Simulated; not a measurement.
# CaZn: single-point calculation

System: CaZn (I4/mmm, 2 atoms in the cell).
Method: DFT PBE, scalar-relativistic, plane waves, PAW, no spin polarisation.

The structure derives from a Materials Project entry. Figures and captions count atoms from 1; the log counts them from 0 in places.

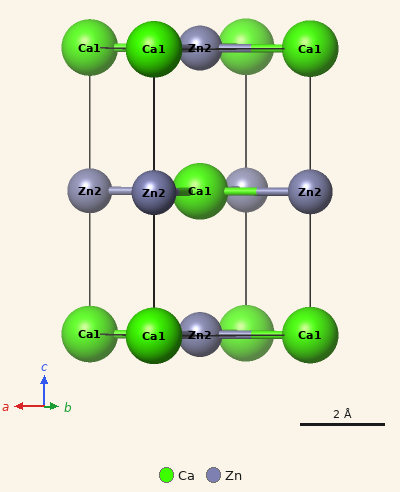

**Figure 1.** The structure (ball-and-stick view of the cell 2 times as large as that of the calculation, set on its symmetry axes, seen at an oblique angle; atoms are numbered from 1 in the order of the input).

The input:
```yaml
crystal:
  lattice:
    - [0.0, 2.8596932165, 3.4304879826]
    - [2.8596932165, 0.0, 3.4304879826]
    - [2.8596932165, 2.8596932165, 0.0]
  atoms:
    - { symbol: Ca, position: [0.0, 0.0, 0.0] }
    - { symbol: Zn, position: [0.5, 0.5, 0.5] }
basis:
  ecutwfc: 520.0
kpoints:
  mp_grid: { grid: [14, 14, 14] }
hamiltonian:
  xc: pbe
scf:
  occupations: { method: gaussian, width: 0.15 }
output:
  forces: true
  stress: true
  eigenvalues: true
  write_density: true
  write_potential: true
  elf: true
  volumetric_format: npy
```

Run on 1 thread of Arm Neoverse V2, 24 GiB of memory available, shared host.

Run as:
```bash
dft run input.yaml --threads 1 --pin off --max-ram 2048MiB --backend cpu --events-out ev --progress --plain --runs-dir out
```

The program's output:
```
Engine: dft, aarch64-unknown-linux-gnu
Pseudopotentials: kind: paw
Pseudopotential: Ca, paw, valence charge 10, recommended cutoff 420 eV (normal), Ca.paw
Pseudopotential: Zn, paw, valence charge 12, recommended cutoff 420 eV (normal), Zn.paw
Functional definition: PBE
  parameter kappa = 0.804
  parameter beta = 0.06672455060314922
  exchange = pbe_x(kappa = kappa, mu = beta*pi^2/3)
  correlation = pbe_c(beta = beta)
Crystal: 2 atoms, lattice volume = 56.108 Å³
Basis set: ecut = 520 eV, 1533 PW (Γ), exchange–correlation on 72×72×64 points (8 copies of the dense FFT grid, shifted against one another)
Bands: 15, of which v1, the nominal top of the filled ones, is band 11 counted from 1 (10 counted from 0)
Symmetry: 16 space group operations
Space group: I4/mmm (ITA 139), of the structure as read, at distance tolerance 3.8e-5 Å
k-points: 244 of 2744
Non-local potential: Ca, projectors of the file, l = 0: 3, l = 1: 2, l = 2: 2
Non-local potential: Zn, projectors of the file, l = 0: 2, l = 1: 2, l = 2: 3, l = 3: 1
PAW form: soft (Blöchl's): semilocal exchange-correlation on the pseudo side does not see the compensation charge
PAW one-centre angular grid: Ca, 110 points (default); XC on 64 Gauss nodes
PAW one-centre angular grid: Zn, 590 points (default); XC on 64 Gauss nodes
Initial density: superposition of atomic densities (neutral atoms: chi_scale 0, normalization atom), corrected by the library's trained network
Initial wavefunctions: pseudopotential atomic-orbital guess
Functional: x = pbe(κ = 0.804, μ = 0.2195149727645171), c = pbe(β = 0.06672455060314922)
SCF iter   1: F=—  HF=-5135.714919 eV  |F-HF|=—  |Δ(HF+E_count)|=         —  Δρ=1.72e-3  dr2=2.93e-3  ethr=1.77e-3  ⟨swp⟩=6.4  Hψ=22062  notcnv=0
preconditioner: auto → Kerker (q_TF=auto, 2.334 Å⁻¹)  [metal: Δε(μ)=0.004 eV  Ē_g=8.260 eV  σ=0.150 eV  W_gap=0.01  n_scr=14 (ndim 8)  ℏωp=18.5 eV  f_vac=0.000  D(μ)=1.37/eV (n_scr^D=10)]
SCF iter   2: F=—  HF=-5135.714832 eV  |F-HF|=—  |Δ(HF+E_count)|=   8.76e-5  Δρ=1.22e-3  dr2=1.34e-3  ethr=1.33e-5  ⟨swp⟩=1.7  Hψ=6333  notcnv=0
SCF iter   3: F=—  HF=-5135.714672 eV  |F-HF|=—  |Δ(HF+E_count)|=   1.60e-4  Δρ=5.76e-4  dr2=1.69e-4  ethr=6.11e-6  ⟨swp⟩=2.0  Hψ=5333  notcnv=0
SCF iter   4: F=—  HF=-5135.714603 eV  |F-HF|=—  |Δ(HF+E_count)|=   6.86e-5  Δρ=2.29e-4  dr2=1.81e-5  ethr=7.67e-7  ⟨swp⟩=2.0  Hψ=5318  notcnv=0
SCF iter   5: F=—  HF=-5135.714602 eV  |F-HF|=—  |Δ(HF+E_count)|=   1.62e-6  Δρ=7.83e-5  dr2=2.45e-6  ethr=8.25e-8  ⟨swp⟩=2.0  Hψ=4855  notcnv=0
SCF iter   6: F=—  HF=-5135.714603 eV  |F-HF|=—  |Δ(HF+E_count)|=   1.53e-6  Δρ=1.60e-5  dr2=1.55e-7  ethr=1.11e-8  ⟨swp⟩=2.1  Hψ=4822  notcnv=0
SCF iter   7: F=-5135.714603 eV  HF=-5135.714603 eV  |F-HF|=4.86e-10  |Δ(HF+E_count)|=   5.67e-8  Δρ=6.98e-6  dr2=1.80e-8  ethr=4.55e-10  ⟨swp⟩=8.5  Hψ=23542  notcnv=0
SCF 1 converged in 7 iterations: F = -5135.714603 eV  dr2 = 1.80e-8
  greatest PAW one-centre occupation: 0.995 electrons in one spin orbital (limit 2), on the Ca atom at site 0 (counted from 0), in its partial waves of l = 0
```

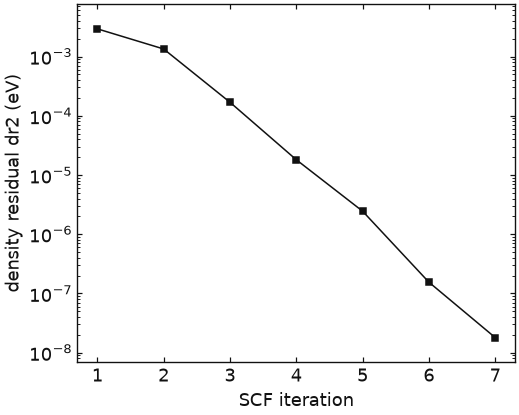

**Figure 2.** Convergence of the self-consistent field: density residual dr2 against the SCF iteration. The residual falls at every step.

```
SCF converged after 7 iterations
Free energy (F): -5135.714603 eV
Harris-Foulkes:  -5135.714603 eV  (|F-HF|=4.86e-10)
Internal energy: -5135.699116 eV  (E = F + TS)
E sigma→0 (E₀):  -5135.706860 eV
Entropy (-TS):   -0.015487 eV (-7.743 meV/atom)
Fermi energy:    6.340909 eV
--- Per-component energies (eV) ---
  E_band       = -160.818193
  E_kinetic    = 408.447197
  E_local      = -2723.471769  (includes V_loc(G=0)·N_el)
  E_nonlocal   = 673.041414
  E_hartree    = 1078.666748
  E_xc         = -274.242913
  E_vxc        = -222.610639  (∫ρ·V_xc dr)
  E_paw        = -2681.442464  (= ΣΔE_a)
  E_vpaw       = -453.552148  (= ΣTr[D̂ρ^β])
  E_aug_tail   = 0.000018  (compensation charges beyond the density's cutoff)
  E_ewald      = -1616.697348
  E_smearing   = -0.015487  (= −TS)
  E_closure    = 0.000000  (closes the sum)
  Σ components = -5135.714603   (vs F -5135.714603, Δ=0.00e0)
--- Forces (eV/Å), atoms counted from 1 ---
  atom   1  Ca    -0.00000000     0.00000000    -0.00000000
  atom   2  Zn     0.00000000    -0.00000000     0.00000000
  max |Σ_I F_I| component: 4.89e-29 eV/Å
--- Stress (GPa, compression-positive) ---
        7.506462       0.000000       0.000000
        0.000000       7.506462       0.000000
        0.000000       0.000000      -5.439680
  P = ⅓ Tr σ = 3.1911 GPa (31.911 kbar)
--- Band table (eV; the first three rows and the last of 244) ---
  k-point 0: bands = ["-35.0430", "-16.0506", "-16.0506", "-16.0275", "-1.0965", "-1.0848", "-0.9747", "-0.9273", "-0.9273", "0.2390", "8.3846", "8.9296", "9.2650", "9.2650", "10.0312"]
  k-point 1: bands = ["-35.0428", "-16.0544", "-16.0507", "-16.0283", "-1.0929", "-1.0809", "-0.9707", "-0.9275", "-0.9258", "0.3049", "8.3112", "8.7670", "9.1331", "9.2694", "9.7272"]
  k-point 2: bands = ["-35.0421", "-16.0651", "-16.0511", "-16.0303", "-1.0827", "-1.0702", "-0.9600", "-0.9280", "-0.9216", "0.5018", "7.9599", "8.2926", "9.0408", "9.1315", "9.5069"]
  k-point 243: bands = ["-35.0401", "-16.0697", "-16.0612", "-16.0612", "-1.1110", "-1.0845", "-0.9865", "-0.8827", "-0.8827", "2.0680", "4.8280", "7.5546", "9.3926", "9.3926", "10.2776"]
```

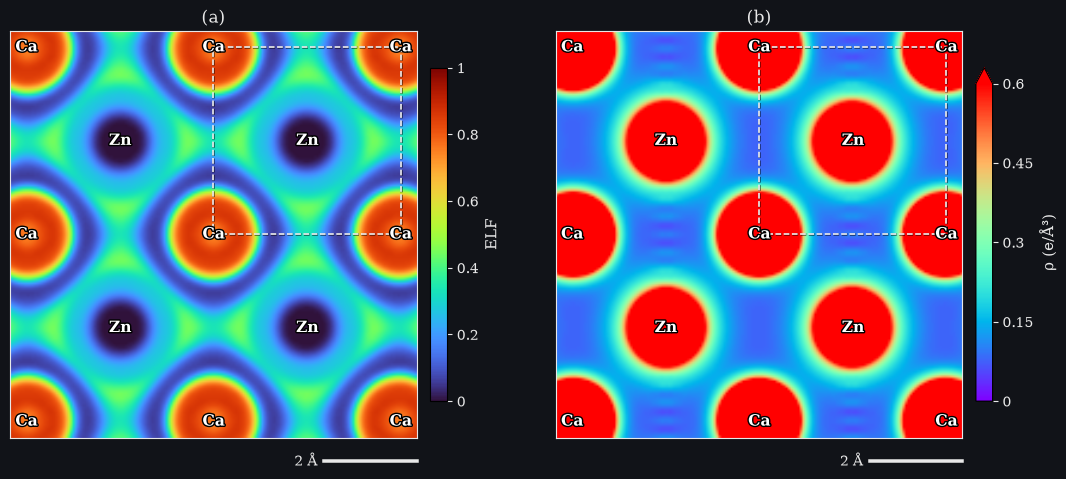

**Figure 3.** (a) electron localisation function; (b) valence pseudo-density on the (001) plane of the conventional cell. The plane passes through Ca and Zn nuclei. Ca–Zn (2.86 Å): ρ at the midpoint is about 0.15 e/Å³; the ELF is about 0.15 at the midpoint; no localised pair between them. Away from the nuclei the density in this plane falls to 0.06 e/Å³ at its lowest. The strong features right at Ca lie inside the PAW spheres (semicore, d or f shells) and say nothing about bonding. Core electrons are frozen (PAW), so the fields are smoothed inside the atomic spheres.

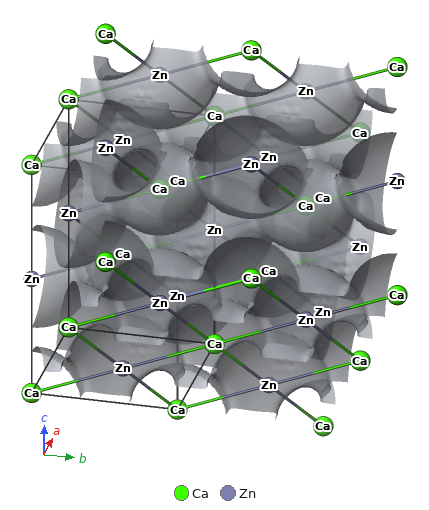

**Figure 4.** Isosurface of the valence charge density (pseudo) at 0.1 e/Å³ (grey), seen at an oblique angle. Sticks mark near contacts. The outline is the cell set on symmetry axes. At this value the density is joined into sheets; it holds about 90 % of the electrons treated as valence (semicore included). On the grid the lowest density along these lines, outside the cores, is 0.14 e/Å³ (Ca–Zn, 2.86 Å).

Results in brief:

```csv
quantity,value
outcome,converged
space group (tolerance 0.01 Å),I4/mmm (139)
electrons treated,22
free energy,−5135.7146 eV
Fermi energy,6.341 eV
gap on the k-point mesh,none (metallic)
pressure,3.19 GPa
largest force (length of the vector),under 0.001 eV/Å
wall time,18 s
peak memory,0.5 GiB
```
